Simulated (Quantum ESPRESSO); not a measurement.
# Infrared spectrum of ZrS₂ from first principles

ZrS₂ (space group P3̄m1, No. 164), a = 3.685 Å and c = 6.637 Å. Zone-centre modes computed with PBE in Quantum ESPRESSO (a plane-wave cutoff of 898 eV and 9 × 9 × 4 k-points), at the computed lattice constants. Each line is drawn with a width of 6 cm⁻¹, chosen for the plot; the lines are those of transverse modes, and the longitudinal ones of polar modes lie higher.

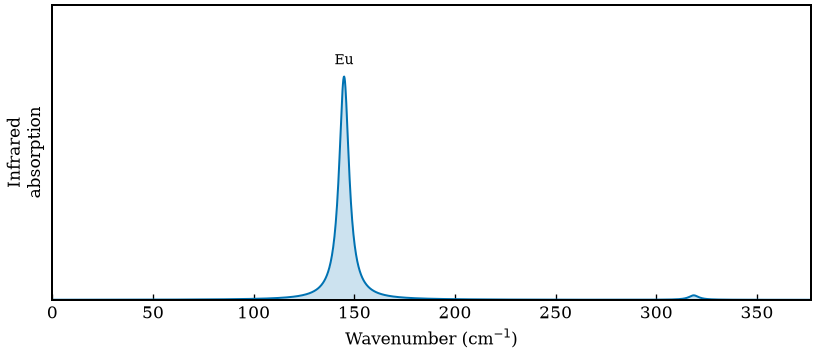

**At which wavenumber is the strongest infrared line?** 144.9 cm⁻¹.

**How many lines does the infrared spectrum show, counting those above 3 % of the strongest?** One, although there are 6 optical modes at the zone centre.

| frequency (cm⁻¹) | modes | symmetry | infrared (strongest = 100) |
| --- | --- | --- | --- |
| 144.9 | 2 | Eu | 100 |
| 242.9 | 2 | Eg | 0 |
| 304.2 | 1 | A1g | 0 |
| 318.6 | 1 | A2u | 2.0 |

Its layers are held together partly by dispersion forces, which PBE leaves out, so spacings and soft modes between them are uncertain.

Measured cost of this study's runs, whether or not they are used above (PBE, ZrS2, 3 atoms, k-mesh 9×9×4, cutoff 66 Ry), on shared hosts:

| program | run | hardware | wall time |
| --- | --- | --- | --- |
| Quantum ESPRESSO's pw.x | SCF | 8 MPI ranks of Arm Neoverse V1 | 16 s |
| Quantum ESPRESSO's ph.x | phonons by linear response | 8 MPI ranks of Arm Neoverse V1 | 6.3 min |
| Quantum ESPRESSO's dynmat.x | zone-centre modes, IR and Raman | 1 thread of Arm Neoverse V1 | 0.45 s |

Each time is that of one step. Some steps read the files of earlier runs, which need not all be listed here.

[This study's Quantum ESPRESSO runs used version 7.5.]
